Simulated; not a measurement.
In doubt: one-shot GW on d or f shells is unsure, so the values of those runs are not to be relied on.

Related calculations, starting from KBaCeBiO6 (F-43m).

```xyz
10
Lattice="0.0000 4.3640 4.3640 4.3640 0.0000 4.3640 4.3640 4.3640 0.0000" Properties=species:S:1:pos:R:3 pbc="T T T"
K     6.5460    6.5460    6.5460
Ba    2.1820    2.1820    2.1820
Ce    4.3640    4.3640    4.3640
Bi    0.0000    0.0000    0.0000
O     2.1413    4.3640    4.3640
O     6.5867    4.3640    4.3640
O     4.3640    4.3640    6.5867
O     4.3640    4.3640    2.1413
O     4.3640    2.1413    4.3640
O     4.3640    6.5867    4.3640
```

The cell and positions are those that the Materials Project relaxed with its own functionals (PBE, PBE+U or r2SCAN), kept fixed. Spin-orbit coupling is left out unless a run names it.

Gaps on one mesh (2×2×2 mesh, 693 empty bands, screening to 150 eV, PAW set soft_1 files) as the start is changed. Program: an electronic-structure code.

```csv
run,U (eV),start gap (eV),G0W0 gap (eV)
PBE,0,1.565,2.714
"PBE+U(Ce-f,5)",5,1.448,2.665
"PBE+U(Ce-f,8)",8,1.377,2.623
```

Fit the last column against U by a straight line and predict the withheld run, PBE+U(Ce-f,4) (U = 4). How good is the prediction?

Least squares: the means are x = 4.333 and y = 2.667 eV; Σ(x − x̄)(y − ȳ) = -0.3692 and Σ(x − x̄)² = 32.67, so the slope is -0.0113.

G0W0: 2.716 −0.01130 x eV, with an r.m.s. residual of 0.004 eV. It predicts 2.671 eV; the run gave 2.677 eV, a miss of +0.006 eV, 7 % of the range of the series. The prediction is good.

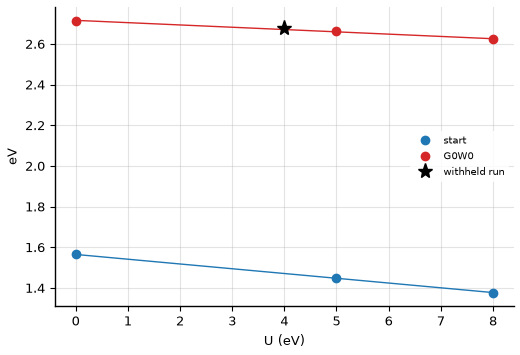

The fit and the withheld run.

The slopes are -0.023 (start) and -0.011 (G0W0) eV per unit.

Limits: not at the basis limit; f levels unsure; no spin polarisation; f levels unsure; no spin-orbit coupling; coarse k mesh.

Measured cost of this study's runs, whether or not they are used above (G0W0, KBaCeBiO6, 10 atoms, k-mesh 2×2×2, cutoff 420 eV, 693 empty bands, screening cutoff 150 eV, contour deformation), all on 1 × NVIDIA H100 80GB HBM3 (shared by up to 6 runs) with 2 threads of AMD EPYC 7R13 (Zen 3), shared host:

| level | runs | wall time |
| --- | --- | --- |
| PBE | 1 | 15 s |
| PBE+U | 3 | 12 to 14 s each |

[Paths, hosts, dates, memory and timing lines, banners, echoed tables and standing remarks are left out of the program output.]

[Logs are printed without paths, hosts, clocks, repeated set-up lines and the standing remarks that a program may print on its own settings, such as how far it seeks lower states.]

[Runs of the session that timed out or met a known fault of the program may be left out.]

[Cells called generated may have been cut or substituted from an entry of the Crystallography Open Database or the Materials Project.]

[Hosts, paths, dates, database ids (printed as entryN), source tags and the programs' standing remarks are cut or masked in the printed files.]
